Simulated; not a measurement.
## Run report: Hf2N, single-point calculation

System: Hf2N (12 atoms in the cell).
Method: DFT r2SCAN, scalar-relativistic, plane waves, PAW, no spin polarisation.

The structure derives from a Materials Project entry. It belongs to a series of runs on one base structure; here: the relaxed cell repeated 2 times. Figures and captions count atoms from 1; the log counts them from 0 in places.

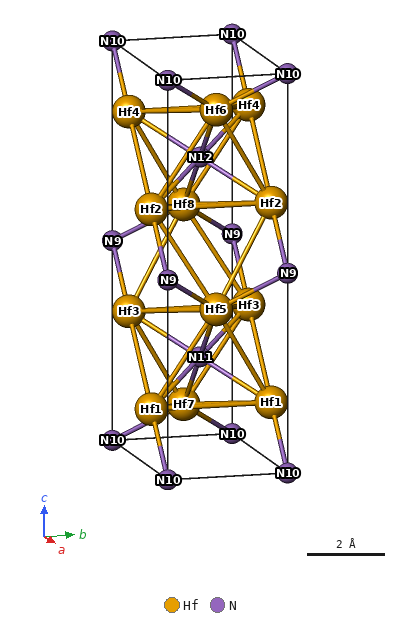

**Figure 1.** The input geometry (ball-and-stick view of the cell of the calculation, seen slightly off an axis; atoms are numbered from 1 in the order of the input). An atom can appear more than once, as a periodic image. Near neighbours in the periodic cell (some may lie outside the picture): Hf has 11 Hf at 3.08 to 3.25 Å and 3 N at 2.23 to 2.24 Å; N has 6 Hf at 2.23 to 2.24 Å.

## Input file
```yaml
crystal:
  lattice:
    - [0.0, -5.3251070796, 0.0]
    - [0.0, 0.0, -3.2499869535]
    - [10.6502141592, 0.0, 0.0]
  atoms:
    - { symbol: Hf, position: [0.7045134133, 1.0, 0.1477432934] }
    - { symbol: Hf, position: [0.7045134133, 1.0, 0.6477432934] }
    - { symbol: Hf, position: [0.2954865867, 1.0, 0.3522567066] }
    - { symbol: Hf, position: [0.2954865867, 1.0, 0.8522567066] }
    - { symbol: Hf, position: [0.7954865867, 0.5, 0.3977432934] }
    - { symbol: Hf, position: [0.7954865867, 0.5, 0.8977432934] }
    - { symbol: Hf, position: [0.2045134133, 0.5, 0.1022567066] }
    - { symbol: Hf, position: [0.2045134133, 0.5, 0.6022567066] }
    - { symbol: "N", position: [0.0, 0.0, 0.5] }
    - { symbol: "N", position: [0.0, 0.0, 0.0] }
    - { symbol: "N", position: [0.5, 0.5, 0.25] }
    - { symbol: "N", position: [0.5, 0.5, 0.75] }
basis:
  ecutwfc: 500
kpoints:
  mp_grid: { grid: [9, 14, 5] }
hamiltonian:
  xc: r2scan
scf:
  occupations: { method: gaussian, width: 0.15 }
output:
  forces: true
  stress: true
  eigenvalues: true
```

Launch command:
```bash
dft run input.yaml --threads 2 --pin off --max-ram 5120MiB --backend cpu --events-out ev --progress --plain --runs-dir out
```

## What the program printed
```
Engine: dft, aarch64-unknown-linux-gnu
Pseudopotentials: kind: paw
Pseudopotential: Hf, paw, valence charge 26, recommended cutoff 500 eV (meta_gga), Hf.paw
Pseudopotential: N, paw, valence charge 5, recommended cutoff 500 eV (meta_gga), N.paw
Functional definition: r2SCAN
  parameter k0 = 0.174
  parameter k1 = 0.065
  parameter a1 = 4.9479
  exchange = r2scan_x(k0 = k0, k1 = k1, a1 = a1)
  correlation = r2scan_c
Crystal: 12 atoms, lattice volume = 184.318 Å³
Basis set: ecut = 500 eV, 4691 PW (Γ), exchange–correlation on 160×96×320 points (64 copies of the dense FFT grid, shifted against one another)
Bands: 137, of which v1, the nominal top of the filled ones, is band 114 counted from 1 (113 counted from 0)
Symmetry: 16 space group operations
Space group: P42/mnm (ITA 136), of the structure as read, at distance tolerance 5.7e-5 Å
k-points: 120 of 630
Non-local potential: Hf, projectors of the file, l = 0: 3, l = 1: 2, l = 2: 2, l = 3: 3
Non-local potential: N, projectors of the file, l = 0: 2, l = 1: 2, l = 2: 1
PAW form: soft (Blöchl's): semilocal exchange-correlation on the pseudo side does not see the compensation charge
PAW frozen core: Hf, regenerated for the run's functional (the file was generated under x = pbe(κ = 0.804, μ = 0.2195149727645171), c = pbe(β = 0.06672455060314922))
PAW frozen core: N, regenerated for the run's functional (the file was generated under x = pbe(κ = 0.804, μ = 0.2195149727645171), c = pbe(β = 0.06672455060314922))
PAW one-centre angular grid: Hf, 974 points (default); XC on 160 Gauss nodes
PAW one-centre angular grid: N, 302 points (default); XC on 160 Gauss nodes
Initial density: superposition of atomic densities (neutral atoms: chi_scale 0, normalization atom), corrected by the library's trained network
Initial wavefunctions: pseudopotential atomic-orbital guess
Functional: x = r2scan, c = r2scan; τ floored in thin density (d = 2e-4 eV/Å³)
SCF iter   1: F=—  HF=-127419.702925 eV  |F-HF|=—  |Δ(HF+E_count)|=         —  Δρ=1.35e-2  dr2=2.90e-1  dr2_τ=6.75e-1  ethr=1.77e-3  ⟨swp⟩=4.7  Hψ=47882  notcnv=0  defer=218
preconditioner: auto → Kerker (q_TF=auto, 2.827 Å⁻¹)  [metal: Δε(μ)=0.006 eV  Ē_g=18.676 eV  σ=0.150 eV  W_gap=0.02  n_scr=70 (ndim 8)  ℏωp=39.8 eV  f_vac=0.000  D(μ)=4.85/eV (n_scr^D=26)]
SCF iter   2: F=—  HF=-127419.945878 eV  |F-HF|=—  |Δ(HF+E_count)|=   2.43e-1  Δρ=7.60e-3  dr2=1.09e-1  dr2_τ=8.04e-3  ethr=1.27e-4  ⟨swp⟩=2.0  Hψ=33438  notcnv=0  defer=1876
SCF iter   3: F=—  HF=-127419.941087 eV  |F-HF|=—  |Δ(HF+E_count)|=   4.79e-3  Δρ=5.09e-3  dr2=3.47e-2  dr2_τ=2.63e-3  ethr=4.76e-5  ⟨swp⟩=2.0  Hψ=24162  notcnv=0  defer=1876
SCF iter   4: F=—  HF=-127419.948132 eV  |F-HF|=—  |Δ(HF+E_count)|=   7.05e-3  Δρ=2.58e-3  dr2=1.16e-2  dr2_τ=4.91e-4  ethr=1.52e-5  ⟨swp⟩=1.9  Hψ=14948  notcnv=0  defer=1876
SCF iter   5: F=—  HF=-127419.949627 eV  |F-HF|=—  |Δ(HF+E_count)|=   1.50e-3  Δρ=5.89e-4  dr2=5.73e-4  dr2_τ=1.86e-5  ethr=5.11e-6  ⟨swp⟩=2.0  Hψ=24336  notcnv=0  defer=1876
SCF iter   6: F=—  HF=-127419.949831 eV  |F-HF|=—  |Δ(HF+E_count)|=   2.04e-4  Δρ=1.51e-4  dr2=4.53e-5  dr2_τ=1.10e-6  ethr=2.51e-7  ⟨swp⟩=2.0  Hψ=24344  notcnv=0  defer=1876
SCF iter   7: F=—  HF=-127419.949805 eV  |F-HF|=—  |Δ(HF+E_count)|=   2.60e-5  Δρ=2.01e-5  dr2=1.67e-6  dr2_τ=6.14e-8  ethr=1.99e-8  ⟨swp⟩=2.0  Hψ=24763  notcnv=0  defer=1920
SCF iter   8: F=—  HF=-127419.949805 eV  |F-HF|=—  |Δ(HF+E_count)|=   5.43e-7  Δρ=1.08e-5  dr2=1.87e-7  dr2_τ=2.93e-8  ethr=7.33e-10  ⟨swp⟩=2.0  Hψ=28219  notcnv=0  defer=1927
SCF iter   9: F=-127419.949805 eV  HF=-127419.949805 eV  |F-HF|=1.86e-8  |Δ(HF+E_count)|=   9.11e-9  Δρ=2.08e-6  dr2=1.06e-8  dr2_τ=4.73e-10  ethr=4.39e-11  ⟨swp⟩=9.1  Hψ=71211  notcnv=0
SCF 1 converged in 9 iterations: F = -127419.949805 eV  dr2 = 1.06e-8
  greatest PAW one-centre occupation: 0.998 electrons in one spin orbital (limit 2), on the Hf atom at site 7 (counted from 0), in its partial waves of l = 3
SCF converged after 9 iterations
Free energy (F): -127419.949805 eV
Harris-Foulkes:  -127419.949805 eV  (|F-HF|=1.86e-8)
Internal energy: -127419.895175 eV  (E = F + TS)
E sigma→0 (E₀):  -127419.922490 eV
Entropy (-TS):   -0.054630 eV (-4.552 meV/atom)
Fermi energy:    20.951167 eV
--- Per-component energies (eV) ---
  E_band       = 609.137154
  E_kinetic    = 3925.318699
  E_local      = -40076.570912  (includes V_loc(G=0)·N_el)
  E_nonlocal   = -9808.241293
  E_hartree    = 18915.825144
  E_xc         = -2510.431193
  E_vxc        = -2691.218956  (∫ρ·V_xc dr)
  E_paw        = -56131.616691  (= ΣΔE_a)
  E_vpaw       = 11293.521687  (= ΣTr[D̂ρ^β])
  E_aug_tail   = 0.000064  (compensation charges beyond the density's cutoff)
  E_vtau       = 134.673121  (kinetic-family band-sum trace: ∫τ·v_τ [+ j·A + Jᵃ·Aᵃ] dr)
  E_ewald      = -41736.632909
  E_core_change = 2.453916  (= ΣΔE_core)
  E_smearing   = -0.054630  (= −TS)
  E_closure    = 0.000000  (closes the sum)
  Σ components = -127419.949805   (vs F -127419.949805, Δ=0.00e0)
--- Forces (eV/Å), atoms counted from 1 ---
  atom   1  Hf    -0.00174002    -0.00341358    -0.00000000
  atom   2  Hf    -0.00174002    -0.00341358    -0.00000000
  atom   3  Hf     0.00174002     0.00341358     0.00000000
  atom   4  Hf     0.00174002     0.00341358     0.00000000
  atom   5  Hf    -0.00174002     0.00341358    -0.00000000
  atom   6  Hf    -0.00174002     0.00341358    -0.00000000
  atom   7  Hf     0.00174002    -0.00341358     0.00000000
  atom   8  Hf     0.00174002    -0.00341358    -0.00000000
  atom   9  N     -0.00000000    -0.00000000     0.00000000
  atom  10  N     -0.00000000    -0.00000000     0.00000000
  atom  11  N      0.00000000     0.00000000     0.00000000
  atom  12  N      0.00000000     0.00000000     0.00000000
  max |Σ_I F_I| component: 1.73e-18 eV/Å
--- Stress (GPa, compression-positive) ---
        0.075211       0.000000       0.000000
        0.000000       0.071956       0.000000
        0.000000      -0.000000      -0.066758
  P = ⅓ Tr σ = 0.0268 GPa (0.268 kbar)
--- Band table (eV; the first three rows and the last of 120) ---
  k-point 0: bands = ["-42.6490", "-42.6175", "-42.6175", "-42.5830", "-42.5830", "-42.5670", "-42.5670", "-42.5539", "-11.4541", "-11.1812", "-11.1812", "-10.9855", "-10.9048", "-10.9047", "-10.7484", "-10.7484", "-10.6756", "-10.6058", "-10.6058", "-10.5642", "-10.5642", "-10.5209", "-10.4428", "-10.4428", "-10.3789", "-10.3789", "-10.3603", "-10.3603", "-10.3341", "-10.3340", "-10.3218", "-10.3079", "3.6770", "4.5378", "4.5378", "5.4006", "8.9284", "8.9366", "8.9366", "8.9526", "8.9526", "8.9556", "8.9583", "8.9583", "8.9597", "8.9597", "8.9653", "8.9653", "8.9697", "8.9773", "8.9773", "8.9784", "8.9784", "8.9821", "8.9822", "8.9830", "8.9866", "8.9892", "8.9892", "8.9908", "8.9908", "8.9912", "8.9916", "9.0000", "9.0000", "9.0018", "9.0018", "9.0068", "9.0078", "9.0078", "9.0093", "9.0093", "9.0124", "9.0124", "9.0170", "9.0191", "9.0191", "9.0204", "9.0257", "9.0266", "9.0266", "9.0295", "9.0295", "9.0451", "9.0457", "9.0535", "9.0535", "9.0560", "9.0560", "9.0608", "9.0608", "9.0781", "13.9023", "13.9023", "14.4020", "14.4020", "15.1475", "15.2125", "15.2125", "15.8303", "16.0380", "16.0380", "16.1561", "16.1562", "17.1956", "18.2418", "18.2418", "18.7030", "19.8232", "19.8232", "20.5014", "21.9377", "22.0697", "22.0697", "22.0999", "22.3677", "22.3677", "22.7305", "22.9091", "22.9091", "22.9468", "22.9468", "23.0609", "23.0609", "23.9365", "24.1168", "24.3009", "24.3010", "24.9123", "24.9123", "24.9821", "24.9821", "26.0818", "26.0818", "26.2222", "26.2222", "27.2418"]
  k-point 1: bands = ["-42.6474", "-42.6274", "-42.6073", "-42.5848", "-42.5822", "-42.5718", "-42.5625", "-42.5544", "-11.4398", "-11.2618", "-11.1013", "-10.9810", "-10.9207", "-10.8850", "-10.8419", "-10.6861", "-10.6703", "-10.6461", "-10.5994", "-10.5337", "-10.5282", "-10.5188", "-10.4492", "-10.4396", "-10.3982", "-10.3640", "-10.3601", "-10.3567", "-10.3524", "-10.3353", "-10.3242", "-10.3132", "3.7193", "4.2723", "4.8035", "5.3581", "8.9298", "8.9380", "8.9380", "8.9485", "8.9511", "8.9553", "8.9563", "8.9563", "8.9570", "8.9625", "8.9684", "8.9700", "8.9723", "8.9733", "8.9748", "8.9755", "8.9804", "8.9815", "8.9816", "8.9838", "8.9864", "8.9874", "8.9886", "8.9889", "8.9918", "8.9920", "8.9963", "9.0017", "9.0018", "9.0022", "9.0024", "9.0036", "9.0043", "9.0056", "9.0101", "9.0112", "9.0120", "9.0164", "9.0174", "9.0197", "9.0197", "9.0207", "9.0226", "9.0280", "9.0282", "9.0285", "9.0330", "9.0442", "9.0449", "9.0523", "9.0529", "9.0543", "9.0551", "9.0559", "9.0677", "9.0776", "13.9276", "13.9431", "14.2714", "14.3951", "15.1432", "15.1876", "15.4549", "15.6994", "15.7442", "16.1045", "16.3323", "16.3552", "17.1275", "17.6729", "18.7386", "18.7530", "19.5571", "20.2211", "20.3720", "21.6796", "22.0885", "22.1020", "22.1287", "22.2530", "22.5299", "22.6641", "22.7638", "22.9099", "22.9646", "23.0124", "23.1608", "23.4234", "23.9780", "24.0042", "24.2868", "24.3022", "24.5293", "24.8076", "24.8569", "25.4217", "25.7050", "26.1548", "26.3288", "26.7195", "26.8375"]
  k-point 2: bands = ["-42.6431", "-42.6362", "-42.5979", "-42.5901", "-42.5798", "-42.5762", "-42.5587", "-42.5559", "-11.3988", "-11.3368", "-11.0270", "-10.9642", "-10.9599", "-10.9141", "-10.8345", "-10.7652", "-10.6548", "-10.6305", "-10.5587", "-10.5213", "-10.4947", "-10.4745", "-10.4673", "-10.4303", "-10.4160", "-10.4118", "-10.3550", "-10.3448", "-10.3439", "-10.3389", "-10.3325", "-10.3317", "3.8419", "4.0326", "5.0437", "5.2350", "8.9337", "8.9401", "8.9419", "8.9419", "8.9471", "8.9482", "8.9579", "8.9584", "8.9589", "8.9636", "8.9646", "8.9692", "8.9710", "8.9727", "8.9762", "8.9772", "8.9799", "8.9799", "8.9857", "8.9867", "8.9875", "8.9876", "8.9881", "8.9881", "8.9929", "8.9939", "8.9941", "8.9944", "8.9946", "8.9984", "9.0067", "9.0089", "9.0104", "9.0106", "9.0123", "9.0130", "9.0132", "9.0134", "9.0135", "9.0158", "9.0189", "9.0224", "9.0236", "9.0257", "9.0323", "9.0347", "9.0387", "9.0399", "9.0428", "9.0433", "9.0526", "9.0533", "9.0550", "9.0555", "9.0728", "9.0760", "14.0025", "14.0608", "14.1222", "14.2344", "15.2798", "15.3056", "15.4886", "15.4948", "15.7271", "15.9555", "16.6675", "16.6823", "16.9390", "17.1379", "18.8360", "18.9376", "19.6562", "20.0432", "20.6894", "21.1938", "22.1298", "22.1811", "22.2270", "22.2430", "22.4088", "22.4517", "22.8004", "22.9794", "23.0961", "23.2032", "23.3035", "23.7461", "23.8151", "24.0676", "24.1171", "24.2470", "24.4367", "24.5456", "24.8603", "25.2436", "25.7797", "26.2573", "26.6589", "26.6603", "26.9604"]
  k-point 119: bands = ["-42.5836", "-42.5836", "-42.5834", "-42.5833", "-42.5677", "-42.5677", "-42.5675", "-42.5675", "-11.2513", "-11.2340", "-11.2060", "-11.1833", "-11.0309", "-11.0274", "-11.0085", "-11.0030", "-10.7553", "-10.7025", "-10.6994", "-10.6406", "-10.5753", "-10.5712", "-10.5611", "-10.5586", "-10.5101", "-10.5099", "-10.4889", "-10.4714", "-10.4332", "-10.4331", "-10.4296", "-10.4232", "4.7633", "4.7755", "4.7860", "4.7983", "8.9606", "8.9620", "8.9621", "8.9633", "8.9654", "8.9686", "8.9708", "8.9744", "8.9769", "8.9776", "8.9789", "8.9792", "8.9809", "8.9813", "8.9815", "8.9826", "8.9830", "8.9837", "8.9838", "8.9839", "8.9851", "8.9871", "8.9909", "8.9935", "8.9973", "8.9986", "8.9987", "8.9996", "9.0065", "9.0069", "9.0077", "9.0088", "9.0115", "9.0117", "9.0117", "9.0128", "9.0148", "9.0150", "9.0151", "9.0154", "9.0195", "9.0205", "9.0223", "9.0224", "9.0235", "9.0237", "9.0245", "9.0252", "9.0269", "9.0270", "9.0272", "9.0276", "9.0645", "9.0687", "9.0727", "9.0768", "13.9212", "14.1414", "14.1477", "14.4495", "15.6428", "15.8157", "15.8195", "15.8785", "16.0038", "16.1617", "16.2967", "16.4945", "18.9060", "18.9319", "18.9418", "19.0007", "19.6453", "19.7556", "19.7807", "19.9352", "20.2592", "20.3148", "20.4073", "20.5449", "21.7138", "22.0096", "22.2268", "22.3746", "24.3947", "24.7409", "24.8387", "25.1259", "25.6424", "25.7605", "25.8382", "25.9050", "26.3366", "26.4654", "26.5137", "26.5364", "27.3473", "27.4361", "27.5459", "27.6060", "27.7028"]
```

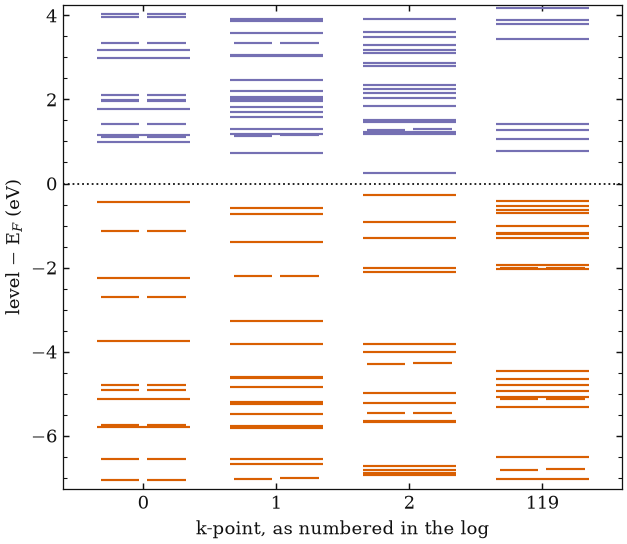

**Figure 2.** Kohn–Sham levels near the Fermi level (dotted) at the few k-points that the log prints; levels within 0.02 eV of each other stand side by side. The system is metallic on the full mesh.

## Key numbers

```json
{"quantity": "outcome", "value": "converged"}
{"quantity": "space group (tolerance 0.01 Å)", "value": "P4₂/mnm (136)"}
{"quantity": "electrons treated", "value": "228"}
{"quantity": "free energy", "value": "−127419.9498 eV"}
{"quantity": "Fermi energy", "value": "20.951 eV"}
{"quantity": "gap on the k-point mesh", "value": "none (metallic)"}
{"quantity": "pressure", "value": "0.03 GPa"}
{"quantity": "largest force (length of the vector)", "value": "0.004 eV/Å"}
{"quantity": "hardware", "value": "2 threads of Arm Neoverse V1, 24 GiB of memory available, shared host"}
{"quantity": "wall time", "value": "2.9 min (CPU time 5.8 min)"}
{"quantity": "peak memory", "value": "2.6 GiB"}
```

Spin–orbit coupling is left out, which matters for Hf.
